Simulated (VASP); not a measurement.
# HoSb: magnetic orders, part 2 of 3

Is HoSb a ferromagnet or an antiferromagnet at this level? The start is a cell from a database of measured crystal structures.

VASP 6.6.1, plane waves and PAW; the level of theory is named at each step.

Still holding for the runs below: DFT+U on an f shell has many metastable occupations, and no search among them was made.

So far. Step 2 (Magnetic order, 2 atoms, start order ferro): The largest moment at the end is 3.83 μB, and the moments of the cell sum to 3.88 μB.

## Step 3: Magnetic order, 4 atoms, start order antiferro q=(0,1/2,1/2)

This step: PBE, DFT+U (Ho f 6 eV), spin-polarised, from moments of both signs; plane waves and PAW (Ho, Sb) (VASP 6.6.1).

System of this step: HoSb. It takes space group Fm-3m (No. 225, cubic). Conventional cell: a = 6.130 Å, b = 6.130 Å, c = 6.130 Å, α = 90.00°, β = 90.00°, γ = 90.00°. Ho has 6 Sb at 3.06 to 3.07 Å nearest. Sb has 6 Ho at 3.06 Å nearest. Farther neighbours are not listed.

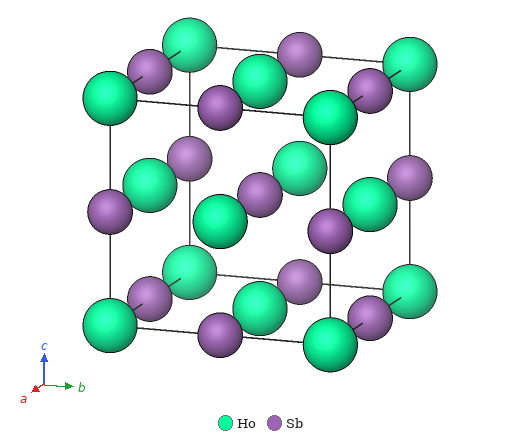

The cell of this step (holmium green, antimony purple). Some periodic images of atoms are drawn too.

The input, INCAR:

```
SYSTEM = HoSb
PREC = Accurate
ENCUT = 420
EDIFF = 1E-06
NELM = 150
ISMEAR = -1
SIGMA = 0.15
LREAL = .FALSE.
ALGO = Normal
GGA = PE
NBANDS = 37
ISPIN = 2
MAGMOM = 4 -4 0 0
LDAU = .TRUE.
LDAUTYPE = 2
LDAUL = 3 -1
LDAUU = 6 0
LDAUJ = 0 0
LDAUPRINT = 1
LASPH = .TRUE.
LMAXMIX = 6
AMIX = 0.2
BMIX = 1E-04
AMIX_MAG = 0.8
BMIX_MAG = 1E-04
LORBIT = 11
LWAVE = .FALSE.
LCHARG = .TRUE.
KPAR = 4
```

The input, POSCAR:

```
HoSb
1.0
    0.0000000000      3.0650000000      3.0650000000
    6.1300000000      0.0000000000      6.1300000000
    6.1300000000      3.0650000000      3.0650000000
Ho Sb
2 2
Direct
    0.0000000000      0.0000000000      0.0000000000
    0.0000000000      0.5000000000      0.0000000000
    0.5000000000      0.0000000000      0.5000000000
    0.5000000000      0.5000000000      0.5000000000
```

The input, KPOINTS:

```
Automatic mesh
0
Gamma
10 5 10
0 0 0
```

The projector-augmented-wave data sets are Ho and Sb (PBE family, release 64).

Started as:

```
$ mpirun -np 4 vasp_std
```

The program printed:

```text
[banner, memory and clock lines left out]
running    4 mpi-ranks, on    1 nodes
 distrk:  each k-point on    1 cores,    4 groups
 distr:  one band on    1 cores,    1 groups

 POSCAR found type information on POSCAR HoSb
 POSCAR found :  2 types and       4 ions
 LDA part: xc-table for (Slater+PW92), standard interpolation
 POSCAR, INCAR and KPOINTS ok, starting setup
 FFT: planning ... GRIDC
 FFT: planning ... GRID_SOFT
 FFT: planning ... GRID
 WAVECAR not read
 entering main loop
       N       E                     dE             d eps       ncg     rms          rms(c)
DAV:   1     0.388746864633E+03    0.38875E+03   -0.15609E+04 12961   0.552E+03
DAV:   2     0.876683204363E+02   -0.30108E+03   -0.27526E+03 12369   0.671E+02
DAV:   3     0.113711468897E+01   -0.86531E+02   -0.83115E+02 11729   0.195E+02
DAV:   4    -0.103151025855E+02   -0.11452E+02   -0.11291E+02 17696   0.692E+01
DAV:   5    -0.121329338305E+02   -0.18178E+01   -0.18002E+01 17904   0.243E+01    0.475E+01
DAV:   6    -0.140875983520E+02   -0.19547E+01   -0.56933E+00 14507   0.909E+01    0.447E+01
DAV:   7    -0.143195827884E+02   -0.23198E+00   -0.40840E+00 15192   0.324E+01    0.332E+01
DAV:   8    -0.161936436904E+02   -0.18741E+01   -0.38572E+00 16170   0.362E+01    0.190E+01
DAV:   9    -0.207871970389E+02   -0.45936E+01   -0.43123E+00 14320   0.550E+01    0.141E+01
DAV:  10    -0.216530773662E+02   -0.86588E+00   -0.11661E+00 13916   0.425E+01    0.636E+00
DAV:  11    -0.219596086321E+02   -0.30653E+00   -0.73831E-01 17848   0.692E+00    0.110E+01
DAV:  12    -0.219585932361E+02    0.10154E-02   -0.12172E-01 18262   0.431E+00    0.107E+01
DAV:  13    -0.219834424865E+02   -0.24849E-01   -0.10868E-02 17936   0.879E-01    0.104E+01
DAV:  14    -0.220462882166E+02   -0.62846E-01   -0.17687E-02 13398   0.340E+00    0.114E+01
DAV:  15    -0.220928801863E+02   -0.46592E-01   -0.12779E-02 18312   0.193E+00    0.116E+01
DAV:  16    -0.221247007649E+02   -0.31821E-01   -0.56073E-03 16017   0.173E+00    0.139E+01
DAV:  17    -0.222056983180E+02   -0.80998E-01   -0.14254E-01 11732   0.958E+00    0.817E+00
DAV:  18    -0.223035905825E+02   -0.97892E-01   -0.51498E-01 13949   0.159E+01    0.519E+00
DAV:  19    -0.224986708775E+02   -0.19508E+00   -0.12295E-01 17067   0.451E+00    0.571E+00
DAV:  20    -0.224891855527E+02    0.94853E-02   -0.20425E-02 17583   0.185E+00    0.555E+00
DAV:  21    -0.225172042028E+02   -0.28019E-01   -0.18396E-02 15614   0.290E+00    0.342E+00
DAV:  22    -0.226274118496E+02   -0.11021E+00   -0.89742E-02 14588   0.755E+00    0.321E+00
DAV:  23    -0.226655245052E+02   -0.38113E-01   -0.40445E-02 17744   0.191E+00    0.483E+00
DAV:  24    -0.226649023106E+02    0.62219E-03   -0.79415E-03 18555   0.789E-01    0.505E+00
DAV:  25    -0.226619276847E+02    0.29746E-02   -0.66786E-03 14440   0.176E+00    0.550E+00
DAV:  26    -0.226698007178E+02   -0.78730E-02   -0.19680E-03 17254   0.607E-01    0.560E+00
DAV:  27    -0.226800553161E+02   -0.10255E-01   -0.48091E-03 11617   0.133E+00    0.455E+00
DAV:  28    -0.226759191529E+02    0.41362E-02   -0.34293E-03 12908   0.157E+00    0.473E+00
DAV:  29    -0.226664236167E+02    0.94955E-02   -0.25398E-02 12905   0.360E+00    0.290E+00
DAV:  30    -0.226674816308E+02   -0.10580E-02   -0.61883E-03 17446   0.698E-01    0.166E+00
[...]
DAV:  34    -0.226678847020E+02   -0.28713E-03   -0.15088E-04 13072   0.221E-01    0.203E+00
DAV:  35    -0.226689781332E+02   -0.10934E-02   -0.65639E-04 13893   0.476E-01    0.244E+00
DAV:  36    -0.226696341090E+02   -0.65598E-03   -0.26327E-04 17144   0.229E-01    0.179E+00
DAV:  37    -0.226697949335E+02   -0.16082E-03   -0.48590E-04 12967   0.581E-01    0.155E+00
DAV:  38    -0.226702566812E+02   -0.46175E-03   -0.39321E-04 18392   0.339E-01    0.730E-01
DAV:  39    -0.226701805267E+02    0.76155E-04   -0.11003E-04 17668   0.116E-01    0.668E-01
DAV:  40    -0.226700835476E+02    0.96979E-04   -0.33351E-04 13710   0.453E-01    0.636E-01
DAV:  41    -0.226699406683E+02    0.14288E-03   -0.52086E-04 17470   0.472E-01    0.120E+00
DAV:  42    -0.226699309899E+02    0.96784E-05   -0.20712E-04 18018   0.964E-02    0.124E+00
DAV:  43    -0.226699449071E+02   -0.13917E-04   -0.36650E-05 16020   0.862E-02    0.126E+00
DAV:  44    -0.226699596700E+02   -0.14763E-04   -0.62839E-06 11120   0.591E-02    0.117E+00
DAV:  45    -0.226699605436E+02   -0.87360E-06   -0.13960E-06  9507   0.119E-02
   1 F= -.22669961E+02 E0= -.22572558E+02  d E =-.194805E+00  mag=     0.0000
```

Wall time 8.1 min (4 MPI ranks of AMD EPYC 9R45, shared host); peak memory 2.3 GiB; 32 min of CPU time.

OUTCAR, selected parts (step 3):

```text
  LATTYP: Found a simple tetragonal cell.
 ALAT       =     4.3345645687
 C/A-ratio  =     1.4142135624

 Subroutine GETGRP returns: Found 16 space group operations
 (whereof 16 operations were pure point group operations)

The static configuration has the point symmetry D_4h.

 Found     63 irreducible k-points:

   k-points           NKPTS =     63   k-points in BZ     NKDIM =     63   number of bands    NBANDS=     37

   dimension x,y,z NGX =    30 NGY =   60 NGZ =   50
   dimension x,y,z NGXF=    60 NGYF=  120 NGZF=  100

   ENCUT  =  420.0 eV  30.87 Ry    5.56 a.u.   7.24 14.49 12.55*2*pi/ulx,y,z

   NELECT =      52.0000    total number of electrons

atom =   1  type =  1  l = 3

 onsite density matrix

spin component  1

  0.9935 -0.0000 -0.0004 -0.0000 -0.0000 -0.0000  0.0000
 -0.0000  0.9933 -0.0000  0.0000 -0.0000  0.0000  0.0000
 -0.0004 -0.0000  0.9935 -0.0000 -0.0000  0.0000  0.0000
 -0.0000  0.0000 -0.0000  0.9931 -0.0000 -0.0001 -0.0000
 -0.0000 -0.0000 -0.0000 -0.0000  0.9936 -0.0000  0.0004
 -0.0000  0.0000  0.0000 -0.0001 -0.0000  0.9939 -0.0000
  0.0000  0.0000  0.0000 -0.0000  0.0004 -0.0000  0.9934

spin component  2

  0.6197 -0.0000  0.4780 -0.0000  0.0000 -0.0000  0.0000
 -0.0000  0.1370 -0.0000  0.0000 -0.0000  0.0000  0.0000
  0.4780 -0.0000  0.3726  0.0000 -0.0000 -0.0000  0.0000
 -0.0000  0.0000  0.0000  0.9899  0.0000 -0.0001  0.0000
  0.0000 -0.0000 -0.0000  0.0000  0.3727  0.0000 -0.4780
 -0.0000  0.0000 -0.0000 -0.0001  0.0000  0.0025 -0.0000
  0.0000  0.0000  0.0000  0.0000 -0.4780 -0.0000  0.6196

 occupancies and eigenvectors

  o =  0.0025  v =  0.0000  0.0000  0.0000  0.0000  0.0000  0.0000  0.0000  0.0000 -0.0000  0.0000  0.0000 -0.7906  0.0000 -0.6124      0.0000  0.0000  0.0000  0.0000  0.0000  0.0000  0.0000  0.0000  0.0000  0.0000  0.0000  0.0000  0.0000  0.0000
  o =  0.0025  v =  0.0000  0.0000  0.0000  0.0000  0.0000  0.0000  0.0000  0.6123  0.0000 -0.7907  0.0000 -0.0000  0.0000 -0.0000      0.0000  0.0000  0.0000  0.0000  0.0000  0.0000  0.0000  0.0000  0.0000  0.0000  0.0000  0.0000  0.0000  0.0000
  o =  0.0025  v =  0.0000  0.0000  0.0000  0.0000  0.0000  0.0000  0.0000  0.0000  0.0000  0.0000  0.0001  0.0000  1.0000  0.0000      0.0000  0.0000  0.0000  0.0000  0.0000  0.0000  0.0000  0.0000  0.0000  0.0000  0.0000  0.0000  0.0000  0.0000
  o =  0.1370  v =  0.0000  0.0000  0.0000  0.0000  0.0000  0.0000  0.0000  0.0000 -1.0000 -0.0000  0.0000  0.0000  0.0000  0.0000      0.0000  0.0000  0.0000  0.0000  0.0000  0.0000  0.0000  0.0000  0.0000  0.0000  0.0000  0.0000  0.0000  0.0000
  o =  0.9898  v =  0.0000  0.0000  0.0000  0.0000  0.0000  0.0000  0.0000  0.0000 -0.0000 -0.0000 -0.0000  0.6124 -0.0000 -0.7906      0.0000  0.0000  0.0000  0.0000  0.0000  0.0000  0.0000  0.0000  0.0000  0.0000  0.0000  0.0000  0.0000  0.0000
  o =  0.9899  v =  0.0000  0.0000  0.0000  0.0000  0.0000  0.0000  0.0000  0.0000  0.0000  0.0000  1.0000  0.0000 -0.0001 -0.0000      0.0000  0.0000  0.0000  0.0000  0.0000  0.0000  0.0000  0.0000  0.0000  0.0000  0.0000  0.0000  0.0000  0.0000
  o =  0.9899  v =  0.0000  0.0000  0.0000  0.0000  0.0000  0.0000  0.0000 -0.7907  0.0000 -0.6123  0.0000 -0.0000  0.0000 -0.0000      0.0000  0.0000  0.0000  0.0000  0.0000  0.0000  0.0000  0.0000  0.0000  0.0000  0.0000  0.0000  0.0000  0.0000
  o =  0.9931  v = -0.6912  0.0000 -0.7227 -0.0001 -0.0000 -0.0000  0.0000  0.0000  0.0000  0.0000  0.0000  0.0000  0.0000  0.0000      0.0000  0.0000  0.0000  0.0000  0.0000  0.0000  0.0000  0.0000  0.0000  0.0000  0.0000  0.0000  0.0000  0.0000
  o =  0.9931  v =  0.0001  0.0000  0.0001 -0.9890  0.0000 -0.1481 -0.0000  0.0000  0.0000  0.0000  0.0000  0.0000  0.0000  0.0000      0.0000  0.0000  0.0000  0.0000  0.0000  0.0000  0.0000  0.0000  0.0000  0.0000  0.0000  0.0000  0.0000  0.0000
  o =  0.9931  v =  0.0000 -0.0000  0.0000 -0.0000 -0.6124 -0.0000  0.7906  0.0000  0.0000  0.0000  0.0000  0.0000  0.0000  0.0000      0.0000  0.0000  0.0000  0.0000  0.0000  0.0000  0.0000  0.0000  0.0000  0.0000  0.0000  0.0000  0.0000  0.0000
  o =  0.9933  v =  0.0000  1.0000  0.0000  0.0000 -0.0000  0.0000  0.0000  0.0000  0.0000  0.0000  0.0000  0.0000  0.0000  0.0000      0.0000  0.0000  0.0000  0.0000  0.0000  0.0000  0.0000  0.0000  0.0000  0.0000  0.0000  0.0000  0.0000  0.0000
  o =  0.9939  v =  0.7227 -0.0000 -0.6912 -0.0000 -0.0000  0.0002 -0.0000  0.0000  0.0000  0.0000  0.0000  0.0000  0.0000  0.0000      0.0000  0.0000  0.0000  0.0000  0.0000  0.0000  0.0000  0.0000  0.0000  0.0000  0.0000  0.0000  0.0000  0.0000
  o =  0.9939  v = -0.0001 -0.0000  0.0001 -0.1481  0.0000  0.9890  0.0000  0.0000  0.0000  0.0000  0.0000  0.0000  0.0000  0.0000      0.0000  0.0000  0.0000  0.0000  0.0000  0.0000  0.0000  0.0000  0.0000  0.0000  0.0000  0.0000  0.0000  0.0000
  o =  0.9940  v =  0.0000  0.0000 -0.0000  0.0000  0.7906 -0.0000  0.6124  0.0000  0.0000  0.0000  0.0000  0.0000  0.0000  0.0000      0.0000  0.0000  0.0000  0.0000  0.0000  0.0000  0.0000  0.0000  0.0000  0.0000  0.0000  0.0000  0.0000  0.0000

atom =   2  type =  1  l = 3

 onsite density matrix

spin component  1

  0.6197 -0.0000  0.4780 -0.0000  0.0000 -0.0000  0.0000
 -0.0000  0.1370 -0.0000  0.0000 -0.0000  0.0000  0.0000
  0.4780 -0.0000  0.3726  0.0000  0.0000 -0.0000  0.0000
 -0.0000  0.0000  0.0000  0.9899  0.0000 -0.0001  0.0000
[...]
o =  0.9899  v = -0.0000 -0.0000  0.0000  1.0000 -0.0000 -0.0001  0.0000  0.0000  0.0000  0.0000  0.0000  0.0000  0.0000  0.0000      0.0000  0.0000  0.0000  0.0000  0.0000  0.0000  0.0000  0.0000  0.0000  0.0000  0.0000  0.0000  0.0000  0.0000
  o =  0.9899  v =  0.7907  0.0000  0.6123 -0.0000  0.0000 -0.0000  0.0000  0.0000  0.0000  0.0000  0.0000  0.0000  0.0000  0.0000      0.0000  0.0000  0.0000  0.0000  0.0000  0.0000  0.0000  0.0000  0.0000  0.0000  0.0000  0.0000  0.0000  0.0000
  o =  0.9931  v =  0.0000  0.0000  0.0000  0.0000  0.0000  0.0000  0.0000 -0.0000  0.0000 -0.0000 -0.9890 -0.0000 -0.1481  0.0000      0.0000  0.0000  0.0000  0.0000  0.0000  0.0000  0.0000  0.0000  0.0000  0.0000  0.0000  0.0000  0.0000  0.0000
  o =  0.9931  v =  0.0000  0.0000  0.0000  0.0000  0.0000  0.0000  0.0000  0.6912  0.0000  0.7227 -0.0001  0.0000 -0.0000 -0.0000      0.0000  0.0000  0.0000  0.0000  0.0000  0.0000  0.0000  0.0000  0.0000  0.0000  0.0000  0.0000  0.0000  0.0000
  o =  0.9931  v =  0.0000  0.0000  0.0000  0.0000  0.0000  0.0000  0.0000  0.0000 -0.0000  0.0000  0.0000 -0.6124  0.0000  0.7906      0.0000  0.0000  0.0000  0.0000  0.0000  0.0000  0.0000  0.0000  0.0000  0.0000  0.0000  0.0000  0.0000  0.0000
  o =  0.9933  v =  0.0000  0.0000  0.0000  0.0000  0.0000  0.0000  0.0000 -0.0000  1.0000 -0.0000  0.0000 -0.0000  0.0000  0.0000      0.0000  0.0000  0.0000  0.0000  0.0000  0.0000  0.0000  0.0000  0.0000  0.0000  0.0000  0.0000  0.0000  0.0000
  o =  0.9939  v =  0.0000  0.0000  0.0000  0.0000  0.0000  0.0000  0.0000  0.7227  0.0000 -0.6912  0.0000  0.0000 -0.0000  0.0000      0.0000  0.0000  0.0000  0.0000  0.0000  0.0000  0.0000  0.0000  0.0000  0.0000  0.0000  0.0000  0.0000  0.0000
  o =  0.9939  v =  0.0000  0.0000  0.0000  0.0000  0.0000  0.0000  0.0000  0.0000 -0.0000 -0.0000 -0.1481  0.0000  0.9890  0.0000      0.0000  0.0000  0.0000  0.0000  0.0000  0.0000  0.0000  0.0000  0.0000  0.0000  0.0000  0.0000  0.0000  0.0000
  o =  0.9940  v =  0.0000  0.0000  0.0000  0.0000  0.0000  0.0000  0.0000 -0.0000  0.0000  0.0000 -0.0000  0.7906 -0.0000  0.6124      0.0000  0.0000  0.0000  0.0000  0.0000  0.0000  0.0000  0.0000  0.0000  0.0000  0.0000  0.0000  0.0000  0.0000

 E-fermi :   4.7131

 spin component 1
 k-point     1 :       0.0000    0.0000    0.0000
  band No.  band energies     occupation
    ...
     20       0.2104      1.00000
     21       2.1002      1.00000
     22       4.3117      0.93558
     23       4.3117      0.93558
     24       4.5710      0.72057
     25       4.9673      0.15510
     26       5.8873      0.00040
     27       5.8874      0.00040
     28       5.8874      0.00040
     29       6.2811      0.00003
    ...

 k-point     2 :       0.1000    0.0000    0.0000
  band No.  band energies     occupation
    ...
     19       0.2053      1.00000
     20       0.2126      1.00000
     21       2.0725      1.00000
     22       3.5821      0.99947
     23       4.1713      0.97371
     24       4.7689      0.40806
     25       4.9723      0.15079
     26       5.1548      0.04999
     27       5.2028      0.03680
     28       5.2115      0.03480
    ...

 k-point     3 :       0.2000    0.0000    0.0000
  band No.  band energies     occupation
    ...
     22       2.9668      0.99999
     23       3.3253      0.99990
     24       3.8554      0.99672
     25       4.3818      0.90101
     26       4.3821      0.90085
     27       4.9710      0.15193
     28       5.8678      0.00045
     29       6.7164      0.00000
     30       6.7399      0.00000
     31       6.8505      0.00000
    ...

 k-point     4 :       0.3000    0.0000    0.0000
  band No.  band energies     occupation
    ...
     22       2.0018      1.00000
     23       2.9390      0.99999
     24       3.5311      0.99962
     25       3.7527      0.99834
     26       3.7528      0.99834
     27       4.9769      0.14691
     28       6.5971      0.00000
     29       6.7806      0.00000
     30       6.8426      0.00000
     31       6.9268      0.00000
    ...

  Total        1.6287118      1.6127460      1.6127460     -0.0000000      0.0000000     -0.0000000
  in kB       22.6570517     22.4349517     22.4349517     -0.0000000      0.0000000     -0.0000000
  external PRESSURE =      22.5089850 kB  Pullay stress =       0.0000000 kB

  energy-cutoff  :      420.00
  volume of cell :      115.17
      direct lattice vectors                 reciprocal lattice vectors
     0.000000000  3.065000000  3.065000000    -0.163132137  0.163132137  0.163132137
     6.130000000  0.000000000  6.130000000     0.000000000 -0.163132137  0.163132137
     6.130000000  3.065000000  3.065000000     0.163132137  0.163132137 -0.163132137

 POSITION                                       TOTAL-FORCE (eV/Angst)
 -----------------------------------------------------------------------------------
      0.00000      0.00000      0.00000        -0.000000      0.000000     -0.000000
      3.06500      0.00000      3.06500        -0.000000     -0.000000     -0.000000
      3.06500      3.06500      3.06500         0.000000     -0.000000     -0.000000
      6.13000      3.06500      6.13000         0.000000     -0.000000      0.000000
 -----------------------------------------------------------------------------------
    total drift:                                0.000000      0.000000      0.000000

  FREE ENERGIE OF THE ION-ELECTRON SYSTEM (eV)
  ---------------------------------------------------
  free  energy   TOTEN  =       -22.6699605436 eV

  energy  without entropy=      -22.4751555940  energy(sigma->0) =      -22.57255807

 total charge
# of ion       s       p       d       f       tot
--------------------------------------------------
    1        2.065   5.737   0.525  10.062  18.390
    2        2.065   5.737   0.525  10.062  18.390
    3        1.118   1.454   0.014   0.000   2.587
    4        1.118   1.454   0.014   0.000   2.587
--------------------------------------------------
tot          6.367  14.383   1.079  20.125  41.953

 magnetization (x)
# of ion       s       p       d       f       tot
--------------------------------------------------
    1        0.003  -0.029   0.030   3.838   3.842
    2       -0.003   0.029  -0.030  -3.838  -3.842
    3        0.001   0.007  -0.000   0.000   0.008
    4       -0.001  -0.007   0.000   0.000  -0.008
--------------------------------------------------
tot          0.000   0.000   0.000   0.000   0.000

[... 6 further parts left out ...]
```

The magnetic state follows from one typed start and may not be the lowest.

This step gave:

```yaml
electronic_cycles: 45
electrons: 52
free_energy_toten: -22.67 eV
energy_at_zero_smearing: -22.57 eV
fermi_energy: 4.713 eV
```

Spin moment in the PAW sphere by atom:

| atom | spin moment in the PAW sphere (μB) |
| --- | --- |
| Ho1 | 3.84 |
| Ho2 | -3.84 |
| Sb3 | 0.01 |
| Sb4 | -0.01 |

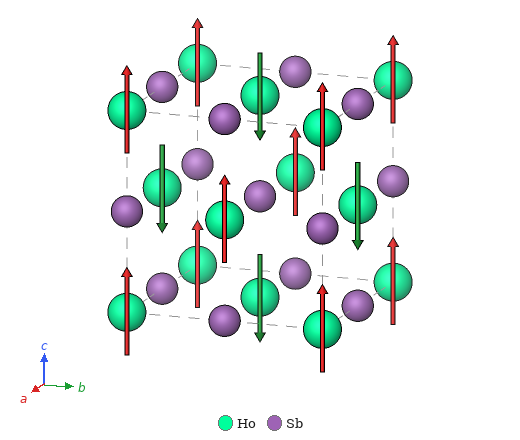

Spin moment in the PAW sphere as arrows, the longest 3.84 μB. Up and down stand for the sign. Arrows give size and sign along the axis of quantisation, drawn up and down the page. The two directions have two colours. Some periodic images of atoms are drawn too.

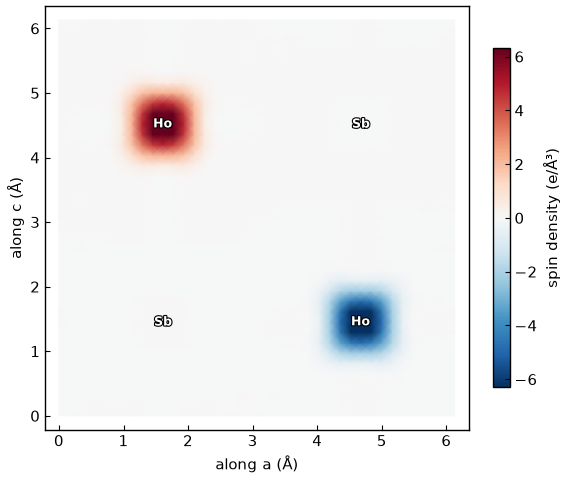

Spin density in the ac plane of the conventional cell at fractional y = 0.000, with atoms of Ho and Sb within 0.2 Å of it. The map starts off the cell's origin, so that atoms lie inside it.

[end of part 2 of 3]

[Lines on the potential files, build, host, timing and source positions are cut from VASP's logs without a mark.]

[Logs are printed without paths, hosts, clocks, repeated set-up lines and the standing remarks that a program may print on its own settings, such as how far it seeks lower states.]

[Hosts, paths, dates, database ids (printed as entryN), source tags and the programs' standing remarks are cut or masked in the printed files.]

[Runs that stopped without an error message from VASP are left out.]

[In band tables of VASP the shares of atoms and orbitals are scaled to a sum of 1 inside the atoms' spheres.]
